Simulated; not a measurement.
**Iodine, solid I2 (Cmce) under LDA: structure, energy and stiffness**

Aim: take iodine in the solid I2 (Cmce) structure, relax it, solve it on a dense k-mesh, switch on spin-orbit coupling, then scale the cell to 7 volumes from 88 to 112 % of the relaxed one and try a fit of the equation of state. The k-meshes are 5×5×2 for the relaxation; 8×8×3 for the dense run; 6×6×3 for spin-orbit coupling; 8×8×3 for the volumes. It starts from a measured cell (COD).

Computed with an electronic-structure code (DFT LDA (PW92), plane waves (420 eV) with PAW, scalar-relativistic; PBE-made PAW files, unless a step says otherwise).

## Step 1: The system as given

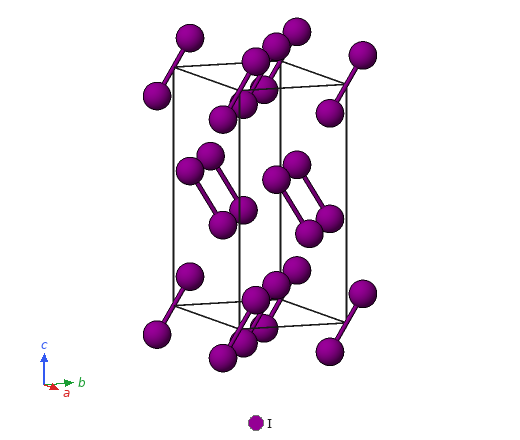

The structure, seen slightly off an axis (iodine purple). The conventional cell is drawn; the run uses a primitive one. Molecules are drawn whole.

Coordinates:

```cif
data_structure
_symmetry_space_group_name_H-M 'Cmce'
_symmetry_Int_Tables_number 64
_cell_length_a 7.1589
_cell_length_b 4.6915
_cell_length_c 9.8014
_cell_angle_alpha 90.000
_cell_angle_beta 90.000
_cell_angle_gamma 90.000
_cell_volume 329.19
loop_
_atom_site_label
_atom_site_type_symbol
_atom_site_symmetry_multiplicity
_atom_site_Wyckoff_symbol
_atom_site_fract_x
_atom_site_fract_y
_atom_site_fract_z
_atom_site_occupancy
I1 I 8 f 0.50000 0.65400 0.11742 1
```

## Step 2: Relaxing cell and atoms

Input file input.yaml:

```yaml
crystal:
  lattice:
    - [3.57945, -2.34575, 0.0]
    - [3.57945, 2.34575, 0.0]
    - [0.0, 0.0, 9.8014]
  atoms:
    - { symbol: I, position: [0.846, 0.154, 0.11742] }
    - { symbol: I, position: [0.654, 0.346, 0.61742] }
    - { symbol: I, position: [0.154, 0.846, 0.88258] }
    - { symbol: I, position: [0.346, 0.654, 0.38258] }
hamiltonian:
  xc: lda
  pseudopotentials:
    kind: paw
    paw:
      I: "pseudopotentials/I.paw"
basis:
  ecutwfc: 420
  fft_grid_basis: typed
kpoints:
  mp_grid: { grid: [5, 5, 2], shift: [0, 0, 0] }
magnetization:
  spin_polarized: false
scf:
  occupations: { method: fermi_dirac, width: 0.05 }
relax:
  max_steps: 60
  f_tol: 0.01
  cell: {}
```

The log of the run:

```text
Warning: <dir> the record states the generating functional pbe (its physics header spells it `PBE`), which answers neither for hamiltonian.xc's functional nor for the lda family's — results may be inconsistent (PPs are generated against a specific XC)
Warning: RAYON_NUM_THREADS=4 ignored (pool sized by the plan → 4); use --threads N
Engine: dft, aarch64-unknown-linux-gnu
Pseudopotentials: kind: paw
Pseudopotential: I, paw, valence charge 17, recommended cutoff 420 eV (normal), <dir>
Functional definition: SPW92
  exchange = slater_x
  correlation = pw_c
Crystal: 4 atoms, lattice volume = 164.595 Å³
Basis set: ecut = 420 eV, 3205 PW (Γ)
Bands: 41, of which v1, the nominal top of the filled ones, is band 34 counted from 1 (33 counted from 0)
Symmetry: 8 space group operations
Space group: Cmce (ITA 64), of the structure as read, at distance tolerance 5.5e-5 Å
k-points: 18 of 50
Non-local potential: I, projectors of the file, l = 0: 2, l = 1: 2, l = 2: 2, l = 3: 2
PAW form: soft (Blöchl's): semilocal exchange-correlation on the pseudo side does not see the compensation charge
PAW frozen core: I, regenerated for the run's functional, and the local potential with it (the file was generated under x = pbe(κ = 0.804, μ = 0.2195149727645171), c = pbe(β = 0.06672455060314922))
PAW one-centre angular grid: I, 590 points (default); XC on 64 Gauss nodes
Initial density: superposition of atomic densities (neutral atoms: chi_scale 0, normalization atom), corrected by the library's trained network
Initial wavefunctions: pseudopotential atomic-orbital guess
Functional: x = slater, c = lda
SCF iter   1: F=—  HF=-29423.232564 eV  |F-HF|=—  |Δ(HF+E_count)|=         —  Δρ=4.13e-3  dr2=9.31e-3  ethr=1.77e-3  ⟨swp⟩=8.9  Hψ=3560  notcnv=0  defer=7
preconditioner: auto → Resta (q_TF=auto, 2.355 Å⁻¹)  ε∞=3.3  [insulator: Δε(μ)=1.051 eV  Ē_g=10.135 eV  σ=0.050 eV  W_gap=1.00  n_scr=36 (ndim 8)  ℏωp=15.3 eV  f_vac=0.036  D(μ)=0.00/eV (n_scr^D=0)  ε∞_Penn≈3.3]
SCF iter   2: F=—  HF=-29423.233350 eV  |F-HF|=—  |Δ(HF+E_count)|=   7.86e-4  Δρ=2.13e-3  dr2=2.95e-3  ethr=1.37e-5  ⟨swp⟩=2.2  Hψ=1141  notcnv=0  defer=19
SCF iter   3: F=—  HF=-29423.233326 eV  |F-HF|=—  |Δ(HF+E_count)|=   2.33e-5  Δρ=3.54e-4  dr2=3.06e-4  ethr=4.33e-6  ⟨swp⟩=3.0  Hψ=1425  notcnv=0  defer=19
SCF iter   4: F=—  HF=-29423.233270 eV  |F-HF|=—  |Δ(HF+E_count)|=   5.59e-5  Δρ=1.15e-4  dr2=3.04e-5  ethr=4.49e-7  ⟨swp⟩=3.0  Hψ=1432  notcnv=0  defer=19
SCF iter   5: F=—  HF=-29423.233269 eV  |F-HF|=—  |Δ(HF+E_count)|=   1.58e-6  Δρ=2.81e-5  dr2=2.19e-6  ethr=4.47e-8  ⟨swp⟩=2.0  Hψ=884  notcnv=0  defer=19
SCF iter   6: F=—  HF=-29423.233269 eV  |F-HF|=—  |Δ(HF+E_count)|=   4.22e-7  Δρ=6.62e-6  dr2=1.30e-7  ethr=3.22e-9  ⟨swp⟩=3.0  Hψ=1329  notcnv=0  defer=19
SCF iter   7: F=-29423.233269 eV  HF=-29423.233269 eV  |F-HF|=8.07e-9  |Δ(HF+E_count)|=   1.59e-8  Δρ=1.93e-6  dr2=1.10e-8  ethr=1.47e-10  ⟨swp⟩=4.0  Hψ=2286  notcnv=0
SCF 1 converged in 7 iterations: F = -29423.233269 eV  dr2 = 1.10e-8
relax step   1: F+E_penalty+E_count = -29423.23326929 eV  Δ(F+E_penalty+E_count) = +0.000e0 eV  max|allowed force component| = 4.197e-1 eV/Å  Δτ_max = 0.0000 Å  P = -1.221 GPa  Ω = 164.595 Å³  (7 SCF iters, dr2 threshold 1.00e-7 eV, accepted)
Crystal: 4 atoms, lattice volume = 148.926 Å³
Basis set: ecut = 420 eV, 2871 PW (Γ)
Initial density: handed on by an earlier stage of this run
Initial wavefunctions: those handed on with the density
iter 1 solved again at ethr=4.95e-5 eV; its pass at ethr=3.10e-3 eV (dr2=3.37e-2 eV) is discarded
SCF iter   1: F=—  HF=-29423.371446 eV  |F-HF|=—  |Δ(HF+E_count)|=         —  Δρ=5.91e-3  dr2=3.41e-2  ethr=4.95e-5  ⟨swp⟩=2.6  Hψ=4499  notcnv=0
preconditioner: auto → Resta (q_TF=auto, 2.394 Å⁻¹)  ε∞=3.4  [insulator: Δε(μ)=1.050 eV  Ē_g=10.332 eV  σ=0.050 eV  W_gap=1.00  n_scr=36 (ndim 8)  ℏωp=16.1 eV  f_vac=0.006  D(μ)=0.00/eV (n_scr^D=0)  ε∞_Penn≈3.4]
SCF iter   2: F=—  HF=-29423.362797 eV  |F-HF|=—  |Δ(HF+E_count)|=   8.65e-3  Δρ=2.74e-3  dr2=7.19e-3  ethr=4.95e-5  ⟨swp⟩=3.0  Hψ=1429  notcnv=0
SCF iter   3: F=—  HF=-29423.360750 eV  |F-HF|=—  |Δ(HF+E_count)|=   2.05e-3  Δρ=5.06e-4  dr2=3.47e-4  ethr=1.06e-5  ⟨swp⟩=2.4  Hψ=1042  notcnv=0
SCF iter   4: F=—  HF=-29423.360691 eV  |F-HF|=—  |Δ(HF+E_count)|=   5.86e-5  Δρ=1.19e-4  dr2=1.93e-5  ethr=5.10e-7  ⟨swp⟩=3.0  Hψ=1377  notcnv=0
SCF iter   5: F=—  HF=-29423.360692 eV  |F-HF|=—  |Δ(HF+E_count)|=   9.11e-7  Δρ=2.38e-5  dr2=8.89e-7  ethr=2.83e-8  ⟨swp⟩=3.0  Hψ=1374  notcnv=0
SCF iter   6: F=-29423.360692 eV  HF=-29423.360692 eV  |F-HF|=3.02e-10  |Δ(HF+E_count)|=   7.67e-8  Δρ=8.44e-6  dr2=8.46e-8  ethr=5.88e-10  ⟨swp⟩=5.0  Hψ=2364  notcnv=0
SCF 2 converged in 6 iterations: F = -29423.360692 eV  dr2 = 8.46e-8
relax step   2: F+E_penalty+E_count = -29423.36069207 eV  Δ(F+E_penalty+E_count) = -1.274e-1 eV  max|allowed force component| = 2.667e-1 eV/Å  Δτ_max = 0.0905 Å  P = +0.922 GPa  Ω = 148.926 Å³  energy of the carried Pulay correction = +3.331e-3 eV  (6 SCF iters, dr2 threshold 4.00e-7 eV, accepted)
Crystal: 4 atoms, lattice volume = 147.225 Å³
Basis set: ecut = 420 eV, 2851 PW (Γ)
iter 1 solved again at ethr=3.43e-5 eV; its pass at ethr=3.10e-3 eV (dr2=2.33e-2 eV) is discarded
SCF iter   1: F=—  HF=-29423.420926 eV  |F-HF|=—  |Δ(HF+E_count)|=         —  Δρ=5.27e-3  dr2=2.14e-2  ethr=3.43e-5  ⟨swp⟩=2.7  Hψ=4280  notcnv=0
preconditioner: auto → Resta (q_TF=auto, 2.399 Å⁻¹)  ε∞=3.5  [insulator: Δε(μ)=0.879 eV  Ē_g=10.266 eV  σ=0.050 eV  W_gap=1.00  n_scr=36 (ndim 8)  ℏωp=16.2 eV  f_vac=0.001  D(μ)=0.00/eV (n_scr^D=0)  ε∞_Penn≈3.5]
SCF iter   2: F=—  HF=-29423.415504 eV  |F-HF|=—  |Δ(HF+E_count)|=   5.42e-3  Δρ=2.41e-3  dr2=4.84e-3  ethr=3.15e-5  ⟨swp⟩=3.0  Hψ=1383  notcnv=0
SCF iter   3: F=—  HF=-29423.414652 eV  |F-HF|=—  |Δ(HF+E_count)|=   8.51e-4  Δρ=4.21e-4  dr2=1.91e-4  ethr=7.11e-6  ⟨swp⟩=2.1  Hψ=1351  notcnv=0
SCF iter   4: F=—  HF=-29423.414672 eV  |F-HF|=—  |Δ(HF+E_count)|=   1.95e-5  Δρ=9.30e-5  dr2=7.01e-6  ethr=2.81e-7  ⟨swp⟩=2.3  Hψ=1353  notcnv=0
iter 5 did not close the SCF: its close was put off for the readings that it lacked (scf_convergence_deferred on its scf_iter line)
SCF iter   5: F=-29423.414672 eV  HF=-29423.414672 eV  |F-HF|=3.00e-8  |Δ(HF+E_count)|=   1.80e-7  Δρ=1.90e-5  dr2=3.50e-7  ethr=1.03e-8  ⟨swp⟩=2.0  Hψ=1222  notcnv=0
SCF iter   6: F=-29423.414672 eV  HF=-29423.414672 eV  |F-HF|=2.95e-8  |Δ(HF+E_count)|=   8.25e-8  Δρ=6.98e-6  dr2=4.79e-8  ethr=5.15e-10  ⟨swp⟩=3.3  Hψ=3014  notcnv=0
SCF 3 converged in 6 iterations: F = -29423.414672 eV  dr2 = 4.79e-8
relax step   3: F+E_penalty+E_count = -29423.41467218 eV  Δ(F+E_penalty+E_count) = -5.398e-2 eV  max|allowed force component| = 1.008e-1 eV/Å  Δτ_max = 0.1171 Å  P = -0.293 GPa  Ω = 147.225 Å³  energy of the carried Pulay correction = +3.728e-3 eV  (6 SCF iters, dr2 threshold 4.00e-7 eV, accepted)
[... 11 lines left out ...]
relax step   4: F+E_penalty+E_count = -29423.42316547 eV  Δ(F+E_penalty+E_count) = -8.493e-3 eV  max|allowed force component| = 1.339e-2 eV/Å  Δτ_max = 0.0278 Å  P = -0.030 GPa  Ω = 147.641 Å³  energy of the carried Pulay correction = +3.631e-3 eV  (6 SCF iters, dr2 threshold 4.00e-7 eV, accepted)
[... 12 lines left out ...]
relax step   5: F+E_penalty+E_count = -29423.42817665 eV  Δ(F+E_penalty+E_count) = -5.011e-3 eV  max|allowed force component| = 1.269e-2 eV/Å  Δτ_max = 0.0114 Å  P = -0.006 GPa  Ω = 147.413 Å³  energy of the carried Pulay correction = +3.684e-3 eV  (6 SCF iters, dr2 threshold 2.29e-7 eV, accepted)
[... 12 lines left out ...]
relax step   6: F+E_penalty+E_count = -29423.42935205 eV  Δ(F+E_penalty+E_count) = -1.175e-3 eV  max|allowed force component| = 1.627e-2 eV/Å  Δτ_max = 0.0061 Å  P = +0.137 GPa  Ω = 147.224 Å³  energy of the carried Pulay correction = +3.729e-3 eV  (6 SCF iters, dr2 threshold 5.05e-8 eV, accepted)
[... 13 lines left out ...]
relax step   7: F+E_penalty+E_count = -29423.42945976 eV  Δ(F+E_penalty+E_count) = -1.077e-4 eV  max|allowed force component| = 1.972e-3 eV/Å  Δτ_max = 0.0050 Å  P = -0.017 GPa  Ω = 147.957 Å³  energy of the carried Pulay correction = +3.557e-3 eV  (6 SCF iters, dr2 threshold 1.32e-7 eV, accepted)
[... 12 lines left out ...]
relax step   8: F+E_penalty+E_count = -29423.42947809 eV  Δ(F+E_penalty+E_count) = -1.833e-5 eV  max|allowed force component| = 1.544e-3 eV/Å  Δτ_max = 0.0025 Å  P = -0.002 GPa  Ω = 147.960 Å³  energy of the carried Pulay correction = +3.556e-3 eV  (6 SCF iters, dr2 threshold 6.41e-9 eV, accepted)
Initial wavefunctions: pseudopotential atomic-orbital guess (no wavefunctions were taken with the density)
iter 1 solved again at ethr=4.14e-7 eV; its pass at ethr=3.10e-3 eV (dr2=2.81e-4 eV) is discarded
SCF iter   1: F=—  HF=-29423.426367 eV  |F-HF|=—  |Δ(HF+E_count)|=         —  Δρ=1.18e-4  dr2=3.03e-6  ethr=4.14e-7  ⟨swp⟩=3.6  Hψ=5565  notcnv=0
preconditioner: auto → Resta (q_TF=auto, 2.397 Å⁻¹)  ε∞=3.5  [insulator: Δε(μ)=0.777 eV  Ē_g=10.296 eV  σ=0.050 eV  W_gap=1.00  n_scr=36 (ndim 8)  ℏωp=16.2 eV  f_vac=0.001  D(μ)=0.00/eV (n_scr^D=0)  ε∞_Penn≈3.5]
SCF iter   2: F=—  HF=-29423.426367 eV  |F-HF|=—  |Δ(HF+E_count)|=   5.06e-7  Δρ=5.87e-5  dr2=7.41e-7  ethr=4.45e-9  ⟨swp⟩=2.0  Hψ=1312  notcnv=0
SCF iter   3: F=—  HF=-29423.426367 eV  |F-HF|=—  |Δ(HF+E_count)|=   2.61e-7  Δρ=8.08e-6  dr2=1.94e-8  ethr=1.09e-9  ⟨swp⟩=2.2  Hψ=1353  notcnv=0
SCF iter   4: F=—  HF=-29423.426367 eV  |F-HF|=—  |Δ(HF+E_count)|=   4.85e-9  Δρ=4.17e-7  dr2=1.46e-10  ethr=2.86e-11  ⟨swp⟩=2.0  Hψ=973  notcnv=0
iter 5 did not close the SCF: its close was put off for the readings that it lacked (scf_convergence_deferred on its scf_iter line)
SCF iter   5: F=-29423.426367 eV  HF=-29423.426367 eV  |F-HF|=2.18e-11  |Δ(HF+E_count)|=  8.00e-11  Δρ=8.90e-8  dr2=9.71e-12  ethr=1.00e-12  ⟨swp⟩=2.0  Hψ=911  notcnv=0
SCF iter   6: F=-29423.426367 eV  HF=-29423.426367 eV  |F-HF|=3.64e-12  |Δ(HF+E_count)|=  2.91e-11  Δρ=2.75e-8  dr2=6.57e-13  ethr=1.00e-12  ⟨swp⟩=3.9  Hψ=2453  notcnv=0
SCF 9 converged in 6 iterations: F = -29423.426367 eV  dr2 = 6.57e-13
relax step   9: F+E_penalty+E_count = -29423.42636738 eV  Δ(F+E_penalty+E_count) = +3.111e-3 eV  max|allowed force component| = 1.633e-3 eV/Å  Δτ_max = 0.0000 Å  P = -0.011 GPa  Ω = 147.960 Å³  stress off target by 2.73e-2 GPa  SCF on the basis re-selected at this cell (its energy is not comparable with the rows above)  (6 SCF iters)
basis re-selected at this cell: Δ(F+E_penalty+E_count) = +3.111e-3 eV, ΔP = -0.009 GPa vs the last step (what re-selecting the basis moved, of the pressure what is left beyond the Pulay correction that the steps carried, after the strain that the cell walked since its last selection, with what the two solves' SCF thresholds leave and, on support functions, any second-order correction that the steps lacked; it is no measure of the basis error at this ecutwfc). This SCF's stress stands 2.73e-2 GPa from its target on what of the cell is left free (relax.cell.stress_tol is 5.00e-2 GPa) and its largest allowed force component is 1.63e-3 eV/Å (relax.f_tol is 1.00e-2 eV/Å): within both
SCF converged after 6 iterations
Free energy (F): -29423.426367 eV
Harris-Foulkes:  -29423.426367 eV  (|F-HF|=3.64e-12)
Internal energy: -29423.426334 eV  (E = F + TS)
E sigma→0 (E₀):  -29423.426351 eV
Entropy (-TS):   -0.000033 eV (-0.008 meV/atom)
Fermi energy:    6.937002 eV
--- Per-component energies (eV) ---
  E_band       = -1497.815480
  E_kinetic    = 760.134615
  E_local      = -7573.148619  (includes V_loc(G=0)·N_el)
  E_nonlocal   = -348.294514
  E_hartree    = 3922.472851
  E_xc         = -510.451427
  E_vxc        = -515.975575  (∫ρ·V_xc dr)
  E_paw        = -18632.184581  (= ΣΔE_a)
  E_vpaw       = -1665.477299  (= ΣTr[D̂ρ^β])
  E_aug_tail   = 0.000280  (compensation charges beyond the density's cutoff)
  E_ewald      = -7045.079799
  E_core_change = 3.124860  (= ΣΔE_core)
  E_smearing   = -0.000033  (= −TS)
  E_closure    = -0.000000  (closes the sum)
  Σ components = -29423.426367   (vs F -29423.426367, Δ=0.00e0)
--- Forces (eV/Å), atoms counted from 1 ---
  atom   1  I     -0.00000000    -0.00163324    -0.00069449
  atom   2  I      0.00000000     0.00163324    -0.00069449
  atom   3  I      0.00000000     0.00163324     0.00069449
  atom   4  I     -0.00000000    -0.00163324     0.00069449
  max |Σ_I F_I| component: 2.17e-19 eV/Å
--- Stress (GPa, compression-positive) ---
       -0.012803       0.000000      -0.000000
        0.000000      -0.027339      -0.000000
       -0.000000      -0.000000       0.007138
  P = ⅓ Tr σ = -0.0110 GPa (-0.110 kbar)
--- Relaxed structure (8 steps of the walk, 8 accepted, 1 SCFs on fresh bases) ---
  F+E_penalty+E_count = -29423.42636738 eV   max|allowed force component| = 1.633e-3 eV/Å   (the final SCF, on the basis selected at the relaxed cell)
  cell:  # Å, volume = 147.9596 Å³
    - [3.588657485632856, -2.141315034532643, -1.1522717598262258e-32]
    - [3.588657485632856, 2.141315034532643, 1.246615409143409e-32]
    - [1.2916786718873559e-33, 5.011713246922941e-32, 9.627213047506732]
  atoms:
    - { symbol: I, position: [0.8254265039978912, 0.1745734960021088, 0.12318425880716709] }
    - { symbol: I, position: [0.6745734960021089, 0.3254265039978913, 0.6231842588071672] }
    - { symbol: I, position: [0.1745734960021088, 0.8254265039978912, 0.8768157411928332] }
    - { symbol: I, position: [0.3254265039978913, 0.6745734960021089, 0.37681574119283295] }
```

Wall time 30 s (4 threads of an Arm CPU, shared host); peak memory 0.54 GiB.

The steps of the relaxation:

```tsv
step	energy change (meV/atom)	largest force (eV/Å)	pressure (GPa)	volume (Å³/atom)
1	0.00	0.4197	-1.22	41.149
2	-31.86	0.2667	0.92	37.231
3	-45.35	0.1008	-0.29	36.806
4	-47.47	0.0134	-0.03	36.910
5	-48.73	0.0127	-0.01	36.853
6	-49.02	0.0163	0.14	36.806
7	-49.05	0.0020	-0.02	36.989
8	-49.05	0.0015	0.00	36.990
9	-48.27	0.0016	-0.01	36.990
```

Steps that repeat a cell are solved on a basis chosen anew, so their changes of energy are no gain of the relaxation.

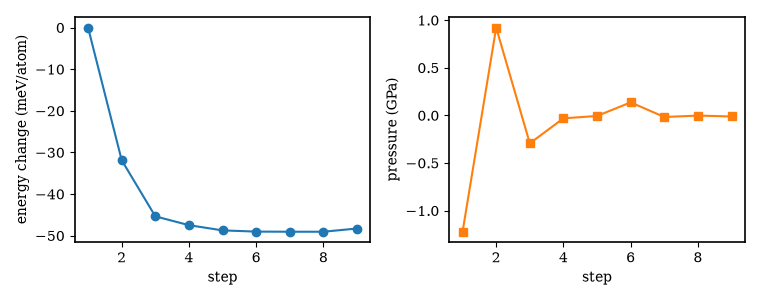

Energy and pressure over the accepted steps.

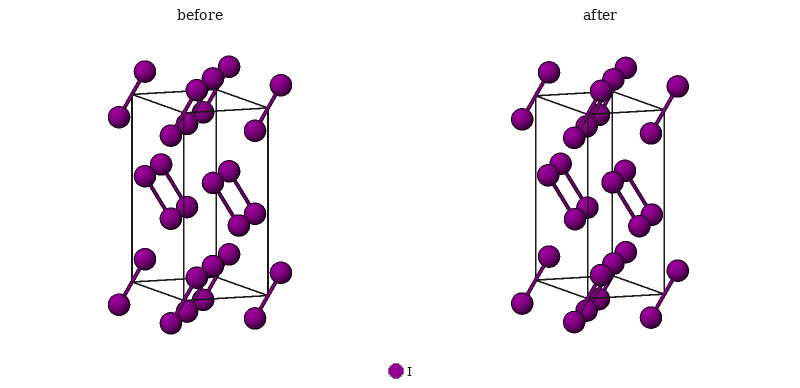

Before and after, at one scale. The cells drawn are those of the first picture.

The cell of the run, before and after:

|  | before | after | change |
| --- | --- | --- | --- |
| a (Å) | 4.280 | 4.179 | -2.4 % |
| b (Å) | 4.280 | 4.179 | -2.4 % |
| c (Å) | 9.801 | 9.627 | -1.8 % |
| γ (°) | 66.48 | 61.65 | -7.3 % |
| volume (Å³/atom) | 41.149 | 36.990 | -10.1 % |
| shortest distance (Å) | 2.718 | 2.804 | +3.2 % |
| space group (spins left aside) | Cmce | Cmce | same |

## Step 3: Single point on a dense mesh

Input file input.yaml:

```yaml
crystal:
  lattice:
    - [3.5886574856, -2.1413150345, 0.0]
    - [3.5886574856, 2.1413150345, 0.0]
    - [0.0, 0.0, 9.6272130475]
  atoms:
    - { symbol: I, position: [0.825426504, 0.174573496, 0.1231842588] }
    - { symbol: I, position: [0.674573496, 0.325426504, 0.6231842588] }
    - { symbol: I, position: [0.174573496, 0.825426504, 0.8768157412] }
    - { symbol: I, position: [0.325426504, 0.674573496, 0.3768157412] }
hamiltonian:
  xc: lda
  pseudopotentials:
    kind: paw
    paw:
      I: "pseudopotentials/I.paw"
basis:
  ecutwfc: 420
  fft_grid_basis: typed
kpoints:
  mp_grid: { grid: [8, 8, 3], shift: [0, 0, 0] }
magnetization:
  spin_polarized: false
scf:
  occupations: { method: fermi_dirac, width: 0.05 }
```

The log of the run (excerpt; [...] marks lines left out):

```text
Warning: <dir> the record states the generating functional pbe (its physics header spells it `PBE`), which answers neither for hamiltonian.xc's functional nor for the lda family's — results may be inconsistent (PPs are generated against a specific XC)
Warning: RAYON_NUM_THREADS=4 ignored (pool sized by the plan → 4); use --threads N
[...]
Pseudopotentials: kind: paw
Pseudopotential: I, paw, valence charge 17, recommended cutoff 420 eV (normal), <dir>
Functional definition: SPW92
[...]
Crystal: 4 atoms, lattice volume = 147.960 Å³
Basis set: ecut = 420 eV, 2865 PW (Γ)
Bands: 39, of which v1, the nominal top of the filled ones, is band 34 counted from 1 (33 counted from 0)
Symmetry: 8 space group operations
Space group: Cmce (ITA 64), of the structure as read, at distance tolerance 5.3e-5 Å
k-points: 42 of 192
[...]
SCF iter   1: F=—  HF=-29423.438675 eV  |F-HF|=—  |Δ(HF+E_count)|=         —  Δρ=4.39e-3  dr2=9.54e-3  ethr=1.77e-3  ⟨swp⟩=9.7  Hψ=7868  notcnv=0
[...]
SCF iter   6: F=-29423.437607 eV  HF=-29423.437607 eV  |F-HF|=7.22e-8  |Δ(HF+E_count)|=   3.81e-8  Δρ=6.40e-6  dr2=9.41e-8  ethr=1.47e-10  ⟨swp⟩=2.0  Hψ=5446  notcnv=0
[...]
SCF converged after 6 iterations
Free energy (F): -29423.437607 eV
[...]
E sigma→0 (E₀):  -29423.437570 eV
Entropy (-TS):   -0.000074 eV (-0.019 meV/atom)
Fermi energy:    6.869173 eV
[...]
```

Wall time 6.1 s (4 threads of an Arm CPU, shared host); peak memory 0.56 GiB.

## Step 4: A two-component run at the same geometry

Edit input.yaml of step 3 so:

```diff
@@ -13,3 +13,3 @@
   pseudopotentials:
-    kind: paw
+    kind: paw_fr
     paw:
@@ -20,5 +20,6 @@
 kpoints:
-  mp_grid: { grid: [8, 8, 3], shift: [0, 0, 0] }
+  mp_grid: { grid: [6, 6, 3], shift: [0, 0, 0] }
 magnetization:
-  spin_polarized: false
+  noncollinear: true
+  spin_orbit: true
 scf:
```

The log of the run (excerpt; [...] marks lines left out):

```text
Warning: <dir> the record states the generating functional pbe (its physics header spells it `PBE`), which answers neither for hamiltonian.xc's functional nor for the lda family's — results may be inconsistent (PPs are generated against a specific XC)
Warning: RAYON_NUM_THREADS=4 ignored (pool sized by the plan → 4); use --threads N
[...]
Pseudopotentials: kind: paw_fr
Pseudopotential: I, paw_fr, valence charge 17, recommended cutoff 420 eV (normal), <dir>
Functional definition: SPW92
[...]
non-collinear run that drives no moment, with spin-orbit: no starting moment large enough to seed its density (crystal.atoms[].spin), no starting occupations that ask for one, no magnetisation constraint and no magnetic field, so the semilocal B_xc is pinned to zero
Crystal: 4 atoms, lattice volume = 147.960 Å³
Basis set: ecut = 420 eV, 2865 PW (Γ)
Bands: 82, of which v1, the nominal top of the filled ones, is band 68 counted from 1 (67 counted from 0)
Symmetry: 8 space group operations + 8 with time reversal
[...]
spin=Noncollinear: Resta preconditioning applied to the charge; magnetization (m_x, m_y, m_z) channels mix plain (no charge-response kernel on spin).
[...]
SCF iter   7: F=-29435.205356 eV  HF=-29435.205356 eV  |F-HF|=5.99e-8  |Δ(HF+E_count)|=   5.39e-8  Δρ=8.04e-6  dr2=7.47e-8  dr2_m=0.00e0 (ungated)  ethr=1.47e-10  |M|=0.00e0 ∫|m|=0.00e0 μB  |m|>n=0.0e0 m-floor=0.0e0 τ_xc=0.0e0  ⟨swp⟩=3.5  Hψ=2447  notcnv=0
[...]
SCF converged after 7 iterations
Magnetization: |M| = 0.0000 μB,  M = (+0.0000, +0.0000, +0.0000) μB
Absolute magnetization: 0.0000 μB (∫|m|)
  site 0: m = (+0.0000, +0.0000, +0.0000) μB, |m| = 0.0000 μB  (R = 1.16 Å)
  site 1: m = (+0.0000, +0.0000, +0.0000) μB, |m| = 0.0000 μB  (R = 1.16 Å)
  site 2: m = (+0.0000, +0.0000, +0.0000) μB, |m| = 0.0000 μB  (R = 1.16 Å)
  site 3: m = (+0.0000, +0.0000, +0.0000) μB, |m| = 0.0000 μB  (R = 1.16 Å)
Free energy (F): -29435.205356 eV
[...]
E sigma→0 (E₀):  -29435.205266 eV
Entropy (-TS):   -0.000179 eV (-0.045 meV/atom)
Fermi energy:    6.934518 eV
[...]
```

Wall time 19 s (4 threads of an Arm CPU, shared host); peak memory 1.1 GiB.

With and without spin-orbit coupling:

```tsv
	scalar-relativistic	with spin-orbit coupling
k-mesh	8×8×3	6×6×3
gap on the mesh	0.62 eV	0.60 eV
```

The meshes differ, so small differences between the columns need not come from spin-orbit coupling.

[end of part 1 of 2]
